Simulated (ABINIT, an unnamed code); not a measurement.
# SrTaNO2 (Pmm2): G0W0 on several meshes in ABINIT

How does the mesh move the gap of SrTaNO2 (Pmm2)?

Main program and level: ABINIT 10.8.3; LDA and many-body steps on it, plane waves.

**1. The structure**

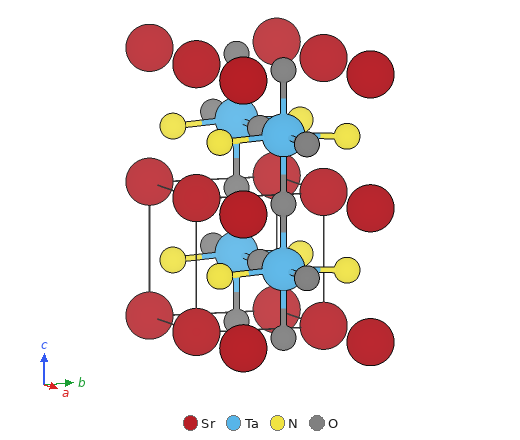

Start, viewed slightly off an axis; strontium red, tantalum blue, nitrogen yellow, oxygen grey. 2×1×2 cells are drawn. Some periodic images of atoms are drawn too.

As a file:

```cif
data_structure
_symmetry_space_group_name_H-M 'Pmm2'
_symmetry_Int_Tables_number 25
_cell_length_a 4.0555
_cell_length_b 4.0979
_cell_length_c 4.0757
_cell_angle_alpha 90.000
_cell_angle_beta 90.000
_cell_angle_gamma 90.000
_cell_volume 67.73
loop_
_atom_site_label
_atom_site_type_symbol
_atom_site_symmetry_multiplicity
_atom_site_Wyckoff_symbol
_atom_site_fract_x
_atom_site_fract_y
_atom_site_fract_z
_atom_site_occupancy
Sr1 Sr 1 a 0.00000 0.00000 0.00446 1
Ta1 Ta 1 d 0.50000 0.50000 0.51132 1
N1 N 1 c 0.50000 0.00000 0.48114 1
O1 O 1 b 0.00000 0.50000 0.50484 1
O2 O 1 d 0.50000 0.50000 0.99824 1
```

The cell and positions are those that the Materials Project relaxed with its own functionals (PBE, PBE+U or r2SCAN), kept fixed. Spin-orbit coupling is left out unless a step names it.

**2. Empty states on the mesh, 2×2×2 mesh, 142 bands**

This step: ABINIT 10.8.3; DFT, LDA, plane waves, norm-conserving pseudopotentials.

The sums over transitions need many empty states on a uniform mesh; this step solves for them.

Input file run.abi:

```
acell 3*1.0 Angstrom
rprim 
  4.055456000000 0.000000000000 0.000000000000
  0.000000000000 4.097852000000 0.000000000000
  0.000000000000 0.000000000000 4.075672000000
ntypat 4
znucl 38 73 7 8
natom 5
typat 1 2 3 4 4
xred 
  0.000000000000 0.000000000000 0.004458000000
  0.500000000000 0.500000000000 0.511321000000
  0.500000000000 0.000000000000 0.481143000000
  0.000000000000 0.500000000000 0.504843000000
  0.500000000000 0.500000000000 0.998236000000
pp_dirpath "pseudos"
pseudos "Sr.upf, Ta.upf, N.upf, O.upf"
ecut 36
ngkpt 2 2 2
nshiftk 1
shiftk 0 0 0
kptopt 1
chksymbreak 0
iscf -2
irdden 1
istwfk *1
nband 142
nbdbuf 12
tolwfr 1e-09
nstep 60
prtvol 0
indata_prefix "in"
outdata_prefix "out"
tmpdata_prefix "tmp"
```

Run with:

```bash
> OMP_NUM_THREADS=1 mpirun -n 4 abinit run.abi > log
```

Numbers of over 12 decimals in the logs are rounded to 6 here.

The program printed:

```text
.Version 10.8.3 of ABINIT. v10.8.2 released Aug 2026.

 Symmetries : space group Pm m 2 (# 25); Bravais oP (primitive ortho.)
[... echo of the input left out ...]
== DATASET  1 ==================================================================
-   mpi_nproc: 4, omp_nthreads: 1 (-1 if OMP is not activated)

--- !DatasetInfo
iteration_state: {dtset: 1, }
dimensions: {natom: 5, nkpt: 8, mband: 142, nsppol: 1, nspinor: 1, nspden: 1, mpw: 4732, }
cutoff_energies: {ecut:  36.0, pawecutdg:  -1.0, }
[...]
2.74345    2.75058    2.77445    2.84993    2.86223    2.86473    2.87000    2.87848
   2.88061    2.88540    2.88989    2.89321    2.89355    2.90010    2.90685    2.90707
   2.92537    2.97620    3.03206    3.04641    3.07385    3.09102
 prteigrs : prtvol=0 or 1, do not print more k-points.

== END DATASET(S) ==============================================================
================================================================================

 -outvars: echo values of variables after computation  --------
            nband         142
             nkpt           8
          spgroup          25
 [... the other variables as echoed above ...]

 Calculation completed.
```

It took 56 s on 4 MPI ranks of Arm Neoverse V2, shared host; peak memory 0.39 GiB.

Numbers from this step:

| Item | Value |
| --- | --- |
| gap | 0.7105 eV |
| k of the valence top | 0, 0, 0.5 |
| k of the conduction bottom | 0, 0, 0 |
| least direct gap | 0.9023 eV |
| k points computed | 8 |
| lowest point of the top converged band, above the valence top | 68.1749 eV |

On this mesh the gap is 0.710 eV.

The density comes from a self-consistent run that is not shown.

**3. Screening, 2×2×2 mesh, 64 bands, screening to 114.3 eV**

The RPA dielectric matrix is built and inverted for each q.

This step: RPA screening on LDA, plane waves, norm-conserving pseudopotentials.

Changes to run.abi since step 2:

```diff
@@ -23,10 +23,11 @@
 chksymbreak 0
-iscf -2
-irdden 1
 istwfk *1
-nband 142
-nbdbuf 12
-tolwfr 1e-09
-nstep 60
-prtvol 0
+occopt 1
+irdwfk 1
+optdriver 3
+nband 64
+ecuteps 4.2
+inclvkb 2
+awtr 1
+symchi 1
 indata_prefix "in"
```

The program printed:

```text
.Version 10.8.3 of ABINIT. v10.8.2 released Aug 2026.

 Symmetries : space group Pm m 2 (# 25); Bravais oP (primitive ortho.)
[... echo of the input left out ...]
== DATASET  1 ==================================================================
-   mpi_nproc: 4, omp_nthreads: 1 (-1 if OMP is not activated)

--- !DatasetInfo
iteration_state: {dtset: 1, }
dimensions: {natom: 5, nkpt: 8, mband: 64, nsppol: 1, nspinor: 1, nspden: 1, mpw: 4732, }
cutoff_energies: {ecut:  36.0, pawecutdg:  -1.0, }
electrons: {nelect:   4.00000000E+01, charge:   0.00000000E+00, occopt:   1.00000000E+00, tsmear:   1.00000000E-02, }

 SCREENING: Calculation of the susceptibility and dielectric matrices

 Based on a program developped by R.W. Godby, V. Olevano, G. Onida, and L. Reining.
 Incorporated in ABINIT by V. Olevano, G.-M. Rignanese, and M. Torrent.
.Using double precision arithmetic ; gwpc =  8

[... cell and pseudopotentials left out ...]
--------------------------------------------------------------------------------

 ==== K-mesh for the wavefunctions ====
 Number of points in the irreducible wedge :     8
[... list of points left out ...]
 Together with  4 symmetry operations and time-reversal symmetry
 yields     8 points in the full Brillouin Zone.

 ==== Q-mesh for the screening function ====
 Number of points in the irreducible wedge :     8
[... list of points left out ...]
 Together with  4 symmetry operations and time-reversal symmetry
 yields     8 points in the full Brillouin Zone.

 setmesh: FFT mesh size selected  =    27x   27x   27
          total number of points  =        19683

 vcoul_init : cutoff-mode = AUXILIARY_FUNCTION
 q-points for optical limit:   1
     1)      0.000010    0.000020    0.000030

- screening: taking advantage of time-reversal symmetry
- Maximum band index for partially occupied states nbvw = 20
- Remaining bands to be divided among processors   nbcw = 44
- Number of bands treated by each node ~11

 Number of electrons calculated from density =   40.0000; Expected =   40.0000
 average of density, n =  0.087512
 r_s =    1.3973
 omega_plasma =   28.5358 [eV]

 calculating chi0 at frequencies [eV] :
  1    0.000000E+00    0.000000E+00
  2    0.000000E+00    2.853578E+01

--------------------------------------------------------------------------------
  q-point number  1        q = ( 0.000000, 0.000000, 0.000000) [r.l.u.]
--------------------------------------------------------------------------------
[... chi0 elements left out ...]
 For q-point:  0.000010 0.000020 0.000030
  dielectric constant =  24.3706
  dielectric constant without local fields =  27.7334

  Average fulfillment of the sum rule on Im[epsilon] for q-point    1 :     47.30  [%]
[... wings left out ...]
  q-point number  2        q = ( 0.500000, 0.000000, 0.000000) [r.l.u.]
--------------------------------------------------------------------------------
[... chi0 elements left out ...]
  Average fulfillment of the sum rule on Im[epsilon] for q-point    2 :     60.16  [%]

 [... 6 further q-points ...]
```

Elapsed: 13 s, on 4 MPI ranks; peak memory 0.81 GiB.

Numbers from this step:

| Item | Value |
| --- | --- |
| ε∞ with local fields, on this mesh, along the program's q direction | 24.37 |
| the same without local fields | 27.73 |
| plasma frequency | 28.54 eV |
| plane waves in the screening matrix | 179 |

Local fields lower ε∞ by 12 %. On a Γ-centred mesh this coarse the value itself is usually too large, while a short band sum pulls it down.

**4. 2×2×2**

The self-energy is evaluated for the states that the input lists, and the levels follow from it, in one-shot runs by the linearised quasiparticle equation.

This step: G0W0 on LDA, plane waves, norm-conserving pseudopotentials.

Changes to run.abi since step 3:

```diff
@@ -26,8 +26,17 @@
 irdwfk 1
-optdriver 3
+optdriver 4
 nband 64
+gwcalctyp 0
+ecutsigx 36
+symsigma 1
+nkptgw 2
+kptgw 
+  0.0000000000 0.0000000000 0.5000000000
+  0.0000000000 0.0000000000 0.0000000000
+bdgw 
+  19 22
+  19 22
 ecuteps 4.2
-inclvkb 2
-awtr 1
-symchi 1
+irdscr 1
+ppmodel 1
 indata_prefix "in"
```

The program printed:

```text
.Version 10.8.3 of ABINIT. v10.8.2 released Aug 2026.

 Symmetries : space group Pm m 2 (# 25); Bravais oP (primitive ortho.)
[... echo of the input left out ...]
== DATASET  1 ==================================================================
-   mpi_nproc: 4, omp_nthreads: 1 (-1 if OMP is not activated)

--- !DatasetInfo
iteration_state: {dtset: 1, }
dimensions: {natom: 5, nkpt: 8, mband: 64, nsppol: 1, nspinor: 1, nspden: 1, mpw: 4732, }
cutoff_energies: {ecut:  36.0, pawecutdg:  -1.0, }
electrons: {nelect:   4.00000000E+01, charge:   0.00000000E+00, occopt:   1.00000000E+00, tsmear:   1.00000000E-02, }

 SIGMA: Calculation of the GW corrections

 Based on a program developped by R.W. Godby, V. Olevano, G. Onida, and L. Reining.
 Incorporated in ABINIT by V. Olevano, G.-M. Rignanese, and M. Torrent.
.Using double precision arithmetic ; gwpc =  8

[... cell and pseudopotentials left out ...]
--------------------------------------------------------------------------------

 ==== K-mesh for the wavefunctions ====
 Number of points in the irreducible wedge :     8
[... list of points left out ...]
 Together with  4 symmetry operations and time-reversal symmetry
 yields     8 points in the full Brillouin Zone.

 ==== Q-mesh for screening function ====
 Number of points in the irreducible wedge :     8
[... list of points left out ...]
 Together with  4 symmetry operations and time-reversal symmetry
 yields     8 points in the full Brillouin Zone.

 vcoul_init : cutoff-mode = AUXILIARY_FUNCTION
 q-points for optical limit:   1
     1)      0.000010    0.000020    0.000030
 setmesh: FFT mesh size selected  =    45x   45x   45
          total number of points  =        91125

 Number of electrons calculated from density =   40.0000; Expected =   40.0000
 average of density, n =  0.087512
 r_s =    1.3973
 omega_plasma =   28.5358 [eV]

 === KS Band Gaps ===
  >>>> For spin  1
   Minimum direct gap =   0.9024 [eV], located at k-point      :   0.0000  0.0000  0.0000
   Fundamental gap    =   0.7104 [eV], Top of valence bands at :   0.0000  0.0000  0.5000
                                       Bottom of conduction at :   0.0000  0.0000  0.0000
 SIGMA fundamental parameters:
 PLASMON POLE MODEL  1
 number of plane-waves for SigmaX                 4729
 number of plane-waves for SigmaC and W            179
 number of plane-waves for wavefunctions          4729
 number of bands                                    64
 number of independent spin polarizations            1
 number of spinorial components                      1
 number of k-points in IBZ                           8
 number of q-points in IBZ                           8
 number of symmetry operations                       4
 number of k-points in BZ                            8
 number of q-points in BZ                            8
 number of frequencies for dSigma/dE                 9
 frequency step for dSigma/dE [eV]                0.25
 number of omega for Sigma on real axis              0
 max omega for Sigma on real axis  [eV]           0.00
 zcut for avoiding poles [eV]                     0.10

 EPSILON^-1 parameters (SCR file):
 dimension of the eps^-1 matrix on file            179
 dimension of the eps^-1 matrix used               179
 number of plane-waves for wavefunctions          4729
 number of bands                                    64
 number of q-points in IBZ                           8
 number of frequencies                               2
 number of real frequencies                          1
 number of imag frequencies                          1

 matrix elements of self-energy operator (all in [eV])

 Perturbative Calculation

--- !SelfEnergy_ee
iteration_state: {dtset: 1, }
kpoint     : [   0.000,    0.000,    0.500, ]
spin       : 1
KS_gap     :    1.137
QP_gap     :    2.098
Delta_QP_KS:    0.961
data: !SigmaeeData |
     Band     E0 <VxcDFT>   SigX SigC(E0)      Z dSigC/dE  Sig(E)    E-E0       E
       19   7.064 -16.062 -19.457   4.102   0.775  -0.290 -15.514   0.548   7.611
       20   7.802 -18.075 -21.819   4.597   0.773  -0.293 -17.415   0.659   8.461
       21   8.939 -14.907  -8.894  -4.016   0.811  -0.232 -13.287   1.620  10.559
       22  11.146 -17.463 -11.069  -4.099   0.789  -0.268 -15.653   1.810  12.956

--- !SelfEnergy_ee
iteration_state: {dtset: 1, }
kpoint     : [   0.000,    0.000,    0.000, ]
spin       : 1
KS_gap     :    0.902
QP_gap     :    1.755
Delta_QP_KS:    0.853
data: !SigmaeeData |
     Band     E0 <VxcDFT>   SigX SigC(E0)      Z dSigC/dE  Sig(E)    E-E0       E
       19   7.595 -16.259 -19.414   3.933   0.774  -0.291 -15.657   0.602   8.197
       20   7.610 -17.146 -20.092   3.871   0.783  -0.277 -16.422   0.725   8.335
       21   8.513 -14.565  -8.585  -4.040   0.813  -0.230 -12.987   1.577  10.090
       22   8.638 -14.463  -8.612  -3.930   0.815  -0.228 -12.898   1.565  10.203

== END DATASET(S) ==============================================================
================================================================================

 -outvars: echo values of variables after computation  --------
           etotal      0.0000000000E+00
            nband          64
             nkpt           8
          spgroup          25
 [... the other variables as echoed above ...]

 Calculation completed.
```

It took 5.1 s on 4 MPI ranks; peak memory 0.5 GiB; 20 s of CPU time.

Numbers from this step:

* G0W0 gap on the points computed: 1.629 eV
* starting gap on the mesh: 0.7105 eV
* k of the valence top: 0, 0, 0.5
* k of the conduction bottom: 0, 0, 0
* Z at the valence top: 0.773
* Z at the conduction bottom: 0.813
* least direct G0W0 gap on the computed points: 1.755 eV

The gap on the mesh goes from 0.71 eV to 1.63 eV, a correction of +0.92 eV.

**5. Empty states on the mesh, 4×4×4 mesh, 70 bands**

This step: DFT, LDA, plane waves, norm-conserving pseudopotentials.

Changes to run.abi since step 4:

```diff
@@ -18,3 +18,3 @@
 ecut 36
-ngkpt 2 2 2
+ngkpt 4 4 4
 nshiftk 1
@@ -23,20 +23,10 @@
 chksymbreak 0
+iscf -2
+irdden 1
 istwfk *1
-occopt 1
-irdwfk 1
-optdriver 4
-nband 64
-gwcalctyp 0
-ecutsigx 36
-symsigma 1
-nkptgw 2
-kptgw 
-  0.0000000000 0.0000000000 0.5000000000
-  0.0000000000 0.0000000000 0.0000000000
-bdgw 
-  19 22
-  19 22
-ecuteps 4.2
-irdscr 1
-ppmodel 1
+nband 70
+nbdbuf 6
+tolwfr 1e-09
+nstep 60
+prtvol 0
 indata_prefix "in"
```

The program printed:

```text
.Version 10.8.3 of ABINIT. v10.8.2 released Aug 2026.

 Symmetries : space group Pm m 2 (# 25); Bravais oP (primitive ortho.)
[... echo of the input left out ...]
== DATASET  1 ==================================================================
-   mpi_nproc: 4, omp_nthreads: 1 (-1 if OMP is not activated)

--- !DatasetInfo
iteration_state: {dtset: 1, }
dimensions: {natom: 5, nkpt: 27, mband: 70, nsppol: 1, nspinor: 1, nspden: 1, mpw: 4739, }
cutoff_energies: {ecut:  36.0, pawecutdg:  -1.0, }
[...]
1.24868    1.25870    1.28367    1.28749    1.29667    1.34332    1.34928    1.39576
   1.41258    1.41793    1.41963    1.50334    1.51233    1.51512    1.52795    1.56791
   1.58027    1.60764    1.61600    1.63489    1.63647    1.65519
 prteigrs : prtvol=0 or 1, do not print more k-points.

== END DATASET(S) ==============================================================
================================================================================

 -outvars: echo values of variables after computation  --------
            nband          70
             nkpt          27
          spgroup          25
 [... the other variables as echoed above ...]

 Calculation completed.
```

The job ended after 59 s (4 MPI ranks; peak memory 0.42 GiB; 3.9 min of CPU time).

Numbers from this step:

* gap: 0.7105 eV
* k of the valence top: 0, 0, 0.5
* k of the conduction bottom: 0, 0, 0
* least direct gap: 0.9023 eV
* k points computed: 27
* lowest point of the top converged band, above the valence top: 32.99 eV

On this mesh the gap is 0.710 eV.

(Part 1 of 2 ends here.)

[Paths, hosts, dates, memory and timing lines, banners, echoed tables and standing remarks are left out of the program output.]

[Logs are printed without paths, hosts, clocks, repeated set-up lines and the standing remarks that a program may print on its own settings, such as how far it seeks lower states.]

[Runs of the session that timed out or met a known fault of the program may be left out.]

[Hosts, paths, dates, database ids (printed as entryN), source tags and the programs' standing remarks are cut or masked in the printed files.]

[G0W0 gaps are taken among the corrected bands and points alone; a level outside them can change the order at an edge.]

[Where the unnamed code stands beside ABINIT at settings called matched, ABINIT's density can come from a denser mesh and the files from another edition; pairs whose starting gaps differed by over 0.03 eV were left out, so agreement reads better than it is.]
